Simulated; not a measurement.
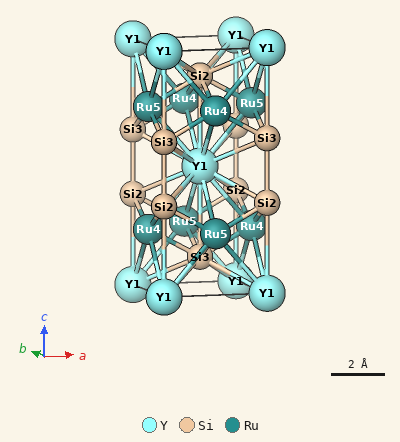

Figure 1. The input geometry (ball-and-stick view of the cell 2 times as large as that of the calculation, set on its symmetry axes, seen slightly off an axis; atoms are numbered from 1 in the order of the input).

YRu2Si2: band-structure calculation

System: YRu2Si2 (I4/mmm, 5 atoms in the cell).
Method: DFT PBEsol, scalar-relativistic, plane waves, PAW, no spin polarisation.

The structure derives from an entry of the Crystallography Open Database. Figures and captions count atoms from 1; the log counts them from 0 in places.

### The program's output
```
scf.n_extra_bands = 12 over 26 filled bands (N_el = 51.0): the run solves 38 bands
Engine: dft, x86_64-unknown-linux-gnu
Pseudopotentials: kind: paw
Pseudopotential: Y, paw, valence charge 11, recommended cutoff 420 eV (normal), Y.paw
Pseudopotential: Si, paw, valence charge 4, recommended cutoff 420 eV (normal), Si.paw
Pseudopotential: Ru, paw, valence charge 16, recommended cutoff 420 eV (normal), Ru.paw
Functional definition: PBEsol
  exchange = pbesol_x
  correlation = pbesol_c
Crystal: 5 atoms, lattice volume = 81.314 Å³
Basis set: ecut = 420 eV, 1603 PW (Γ), exchange–correlation on 80×80×80 points (8 copies of the dense FFT grid, shifted against one another)
Bands: 38, of which v1, the nominal top of the filled ones, is band 26 counted from 1 (25 counted from 0)
Symmetry: 16 space group operations
Space group: I4/mmm (ITA 139), of the structure as read, at distance tolerance 4.3e-5 Å
k-points: 163 of 1728
Non-local potential: Y, projectors of the file, l = 0: 3, l = 1: 2, l = 2: 2, l = 3: 1
Non-local potential: Si, projectors of the file, l = 0: 2, l = 1: 2, l = 2: 2
Non-local potential: Ru, projectors of the file, l = 0: 3, l = 1: 2, l = 2: 2, l = 3: 1
PAW form: soft (Blöchl's): semilocal exchange-correlation on the pseudo side does not see the compensation charge
PAW frozen core: Y, regenerated for the run's functional, and the local potential with it (the file was generated under x = pbe(κ = 0.804, μ = 0.2195149727645171), c = pbe(β = 0.06672455060314922))
PAW frozen core: Si, regenerated for the run's functional, and the local potential with it (the file was generated under x = pbe(κ = 0.804, μ = 0.2195149727645171), c = pbe(β = 0.06672455060314922))
PAW frozen core: Ru, regenerated for the run's functional, and the local potential with it (the file was generated under x = pbe(κ = 0.804, μ = 0.2195149727645171), c = pbe(β = 0.06672455060314922))
PAW one-centre angular grid: Y, 590 points (default); XC on 64 Gauss nodes
PAW one-centre angular grid: Si, 110 points (default); XC on 64 Gauss nodes
PAW one-centre angular grid: Ru, 590 points (default); XC on 64 Gauss nodes
Initial density: superposition of atomic densities (neutral atoms: chi_scale 0, normalization atom), corrected by the library's trained network
Initial wavefunctions: pseudopotential atomic-orbital guess
Functional: x = pbesol(κ = 0.804, μ = 0.12345679012345678), c = pbesol(β = 0.046)
SCF iter   1: F=—  HF=-16675.742835 eV  |F-HF|=—  |Δ(HF+E_count)|=         —  Δρ=6.42e-3  dr2=3.47e-2  ethr=1.77e-3  ⟨swp⟩=5.1  Hψ=24634  notcnv=0  defer=121
preconditioner: auto → Kerker (q_TF=auto, 2.524 Å⁻¹)  [metal: Δε(μ)=0.010 eV  Ē_g=11.549 eV  σ=0.100 eV  W_gap=0.06  n_scr=30 (ndim 8)  ℏωp=23.7 eV  f_vac=0.000  D(μ)=2.40/eV (n_scr^D=14)]
SCF iter   2: F=—  HF=-16675.737452 eV  |F-HF|=—  |Δ(HF+E_count)|=   5.38e-3  Δρ=2.94e-3  dr2=7.96e-3  ethr=6.80e-5  ⟨swp⟩=1.1  Hψ=7509  notcnv=0  defer=236
SCF iter   3: F=—  HF=-16675.735732 eV  |F-HF|=—  |Δ(HF+E_count)|=   1.72e-3  Δρ=5.19e-4  dr2=2.96e-4  ethr=1.56e-5  ⟨swp⟩=2.2  Hψ=7575  notcnv=0  defer=236
SCF iter   4: F=—  HF=-16675.735662 eV  |F-HF|=—  |Δ(HF+E_count)|=   6.99e-5  Δρ=1.32e-4  dr2=1.56e-5  ethr=5.79e-7  ⟨swp⟩=2.1  Hψ=8223  notcnv=0  defer=236
SCF iter   5: F=—  HF=-16675.735662 eV  |F-HF|=—  |Δ(HF+E_count)|=   3.70e-7  Δρ=3.75e-5  dr2=1.54e-6  ethr=3.07e-8  ⟨swp⟩=2.5  Hψ=8655  notcnv=0  defer=236
SCF iter   6: F=-16675.735662 eV  HF=-16675.735662 eV  |F-HF|=2.65e-8  |Δ(HF+E_count)|=   3.38e-7  Δρ=9.28e-6  dr2=7.10e-8  ethr=1.96e-10  ⟨swp⟩=7.8  Hψ=30623  notcnv=0
SCF 1 converged in 6 iterations: F = -16675.735662 eV  dr2 = 7.10e-8
  greatest PAW one-centre occupation: 0.999 electrons in one spin orbital (limit 2), on the Ru atom at site 4 (counted from 0), in its partial waves of l = 0
```

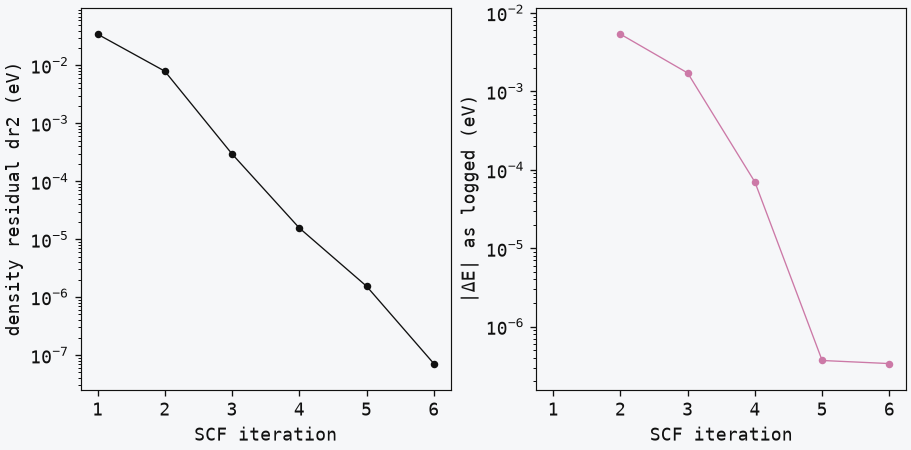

Figure 2. Convergence of the self-consistent field: density residual dr2 and size of the energy change against the SCF iteration. The residual falls at every step.

```
NSCF: frozen V_eff on 130 k-points
NSCF: frozen V_eff on 480 k-points
SCF converged after 6 iterations
Free energy (F): -16675.735662 eV
Harris-Foulkes:  -16675.735662 eV  (|F-HF|=2.65e-8)
Internal energy: -16675.723691 eV  (E = F + TS)
E sigma→0 (E₀):  -16675.729677 eV
Entropy (-TS):   -0.011970 eV (-2.394 meV/atom)
Fermi energy:    14.835663 eV
--- Per-component energies (eV) ---
  E_band       = -343.614587
  E_kinetic    = 1427.990233
  E_local      = -4569.665607  (includes V_loc(G=0)·N_el)
  E_nonlocal   = 794.304726
  E_hartree    = 1643.776086
  E_xc         = -666.181429
  E_vxc        = -777.254359  (∫ρ·V_xc dr)
  E_paw        = -10571.670042  (= ΣΔE_a)
  E_vpaw       = -506.527084  (= ΣTr[D̂ρ^β])
  E_aug_tail   = -0.000358  (compensation charges beyond the density's cutoff)
  E_ewald      = -4734.995787
  E_core_change = 0.718486  (= ΣΔE_core)
  E_smearing   = -0.011970  (= −TS)
  E_closure    = 0.000000  (closes the sum)
  Σ components = -16675.735662   (vs F -16675.735662, Δ=0.00e0)
--- Forces (eV/Å), atoms counted from 1 ---
  atom   1  Y      0.00000000     0.00000000    -0.00000000
  atom   2  Si     0.00000000    -0.00000000    -0.00022821
  atom   3  Si    -0.00000000    -0.00000000     0.00022821
  atom   4  Ru     0.00000000    -0.00000000     0.00000000
  atom   5  Ru    -0.00000000     0.00000000    -0.00000000
  max |Σ_I F_I| component: 4.51e-17 eV/Å
--- Stress (GPa, compression-positive) ---
        0.002691       0.000000       0.000000
        0.000000       0.002691      -0.000000
        0.000000      -0.000000      -0.003397
  P = ⅓ Tr σ = 0.0007 GPa (0.007 kbar)
--- Band table (eV; the first three rows and the last of 163) ---
  k-point 0: bands = ["-57.1145", "-57.0719", "-27.3445", "-27.3445", "-27.2615", "-27.1208", "-27.1108", "-27.1108", "-27.0640", "-7.3239", "-7.3239", "-7.2490", "4.4725", "7.5014", "9.1861", "10.8812", "10.8812", "10.9823", "12.9073", "13.2232", "13.2232", "14.0551", "14.3908", "14.5026", "14.5026", "14.6343", "14.9267", "16.3720", "17.9462", "18.1880", "18.1880", "19.0615", "19.9560", "21.1702", "21.1702", "21.2300", "22.9935", "23.9922"]
  k-point 1: bands = ["-57.1131", "-57.0733", "-27.3469", "-27.3275", "-27.2634", "-27.1267", "-27.1187", "-27.1092", "-27.0658", "-7.3308", "-7.3287", "-7.2483", "4.5948", "7.5575", "9.3035", "10.6310", "10.9591", "11.1648", "12.4862", "12.9729", "13.6761", "13.8837", "14.3844", "14.4193", "14.4565", "14.5130", "14.8661", "16.4902", "17.0252", "18.4163", "18.4746", "19.8553", "20.3185", "20.6520", "20.8003", "22.0284", "23.3130", "23.4401"]
  k-point 2: bands = ["-57.1091", "-57.0771", "-27.3533", "-27.2808", "-27.2725", "-27.1659", "-27.1132", "-27.1048", "-27.0708", "-7.3484", "-7.3415", "-7.2466", "4.9306", "7.7090", "9.5465", "10.3335", "11.1765", "11.4320", "12.0688", "12.1943", "13.7482", "14.0767", "14.1683", "14.1768", "14.2400", "14.3959", "14.7902", "16.3701", "16.6991", "18.5820", "18.9613", "20.0074", "20.3025", "20.7480", "21.5342", "22.3762", "22.8368", "23.1560"]
  k-point 162: bands = ["-57.1145", "-57.0719", "-27.3446", "-27.3446", "-27.3231", "-27.1108", "-27.1108", "-27.0634", "-27.0576", "-7.3203", "-7.3203", "-7.2731", "5.6380", "6.0168", "9.3391", "10.8707", "10.8707", "11.0648", "12.1716", "12.4253", "12.6453", "12.6453", "14.8163", "15.3110", "15.3110", "16.1742", "16.3716", "17.4013", "17.4503", "18.6017", "18.9655", "18.9655", "19.9445", "20.9022", "20.9022", "21.3721", "21.3721", "21.8463"]
--- Löwdin populations: 5 sites ---
  site symbol       q [e]
     0      Y     10.4713
     1     Si      4.0591
     2     Si      4.0591
     3     Ru     16.0263
     4     Ru     16.0263
  spilling = 0.007017 (of n_electrons = 51.000000)
--- Bader charges: 5 sites ---
  site symbol  charge [e]  shift [e]
     0      Y      1.6843     0.0000
     1     Si      0.2622     0.0106
     2     Si      0.2622     0.0106
     3     Ru     -1.1044     0.0106
     4     Ru     -1.1043     0.0106
  estimated error of the sums over rays = 1.0e-3 e
```

### File bader_charges.tsv
```
# site	symbol	x_ang	y_ang	z_ang	partial_charge_e	electrons	volume_ang3	relative_density_drop	shared_charge_e	partial_wave_shift_e
# quadrature_error_electrons = 1.0e-3
0	Y	0.0000	0.0000	0.0000	1.68435	37.31565	14.95	-	1.68435	0.00000
1	Si	0.0000	0.0000	3.5043	0.26218	13.73782	13.85	-	0.26218	0.01063
2	Si	0.0000	0.0000	6.0023	0.26217	13.73783	13.85	-	0.26217	0.01063
3	Ru	0.0000	2.0680	2.3766	-1.10436	45.10436	19.34	-	-1.10436	0.01063
4	Ru	2.0680	0.0000	2.3766	-1.10434	45.10434	19.34	-	-1.10434	0.01063
```

### File populations.tsv
```
# site	symbol	l	j	q
# orbitals = lowdin
# n_electrons = 51.000000
# spilling = 0.007017
0	Y	0_4S	-	1.965640
0	Y	0_5S	-	0.465310
0	Y	1_4P	-	5.984174
0	Y	2_4D	-	2.056204
1	Si	0_3S	-	1.206947
1	Si	1_3P	-	2.852127
2	Si	0_3S	-	1.206947
2	Si	1_3P	-	2.852127
3	Ru	0_4S	-	1.930592
3	Ru	0_5S	-	0.544064
3	Ru	1_4P	-	5.980971
3	Ru	2_4D	-	7.570698
4	Ru	0_4S	-	1.930592
4	Ru	0_5S	-	0.544064
4	Ru	1_4P	-	5.980971
4	Ru	2_4D	-	7.570698
```

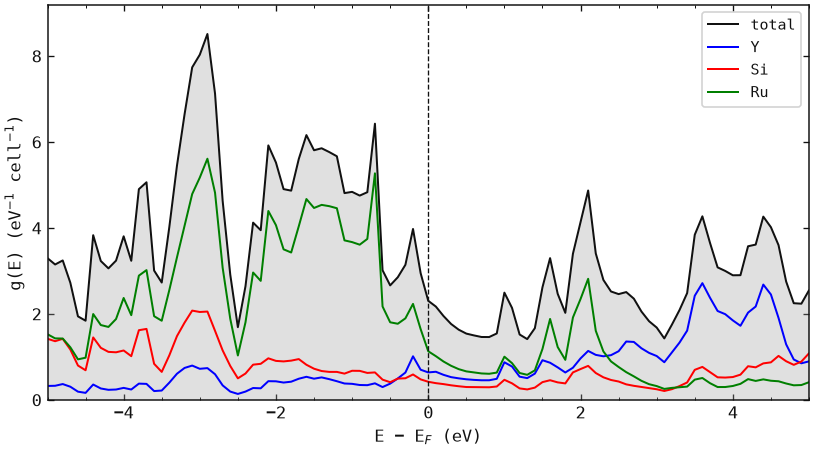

Figure 3. Density of states (projected on Löwdin-orthogonalised atomic shells), with energies from the Fermi level. There are states at the Fermi level: a metal at this level of theory.

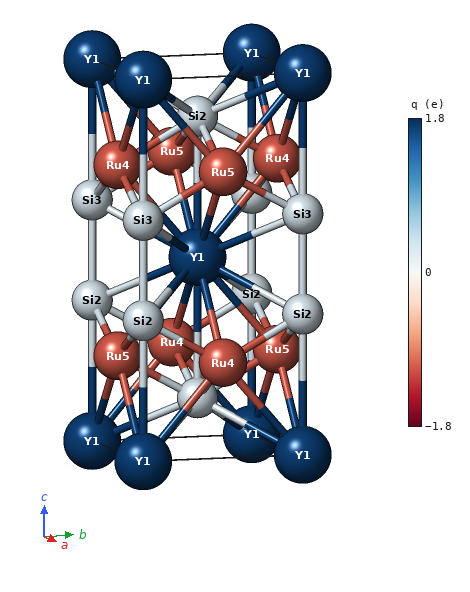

Figure 4. Bader charges, as the colour of each atom (ball-and-stick view of the cell 2 times as large as that of the calculation, set on its symmetry axes, seen at an oblique angle; atoms are numbered from 1 in the order of the input). By element: Y +1.68, Si +0.26 and Ru −1.10 e.

This output came from the following input.

### Input file
```yaml
crystal:
  lattice:
    - [-2.0680213569, 2.0680213569, 4.7532955838]
    - [2.0680213569, -2.0680213569, 4.7532955838]
    - [2.0680213569, 2.0680213569, -4.7532955838]
  atoms:
    - { symbol: "Y", position: [0.0, 0.0, 0.0] }
    - { symbol: Si, position: [0.3686143443, 0.3686143443, 0.0] }
    - { symbol: Si, position: [0.6313856557, 0.6313856557, 0.0] }
    - { symbol: Ru, position: [0.75, 0.25, 0.5] }
    - { symbol: Ru, position: [0.25, 0.75, 0.5] }
basis:
  ecutwfc: 420
kpoints:
  mp_grid: { grid: [12, 12, 12] }
  band_path:
    path:
      - [[0.0, 0.0, 0.0], [0.0, 0.0, 0.5], [0.25, 0.25, 0.25], [0.0, 0.5, 0.0], [0.0, 0.0, 0.0], [0.5, 0.5, -0.5], [0.29732171, 0.70267829, -0.29732171]]
      - [[-0.29732171, 0.29732171, 0.29732171], [0.0, 0.0, 0.0]]
      - [[0.0, 0.0, 0.5], [-0.09464341, 0.09464341, 0.5]]
      - [[0.5, 0.5, -0.09464341], [0.5, 0.5, -0.5]]
    npoints: 14
hamiltonian:
  xc: pbesol
scf:
  occupations: { method: gaussian, width: 0.1 }
  n_extra_bands: 12
output:
  forces: true
  stress: true
  eigenvalues: true
  populations: true
  dos: { projected: true, de: 0.02, nscf_kmesh: { grid: [18, 18, 18] } }
  bader: true
```

Command:
```bash
dft run input.yaml --threads 2 --pin off --max-ram 5120MiB --backend cpu --events-out ev --progress --plain --runs-dir out
```

### Summary

| quantity | value |
| --- | --- |
| outcome | converged |
| space group (tolerance 0.01 Å) | I4/mmm (139) |
| electrons treated | 51 |
| free energy | −16675.7357 eV |
| Fermi energy | 14.836 eV |
| gap on the k-point mesh | none (metallic) |
| pressure | 0.00 GPa |
| largest force (length of the vector) | under 0.001 eV/Å |
| hardware | 2 threads of Intel Xeon @ 2.50GHz (Skylake/Cascade Lake), 189 GiB of memory available, shared host |
| wall time | 3.8 min (CPU time 5.7 min) |
| peak memory | 1.1 GiB |
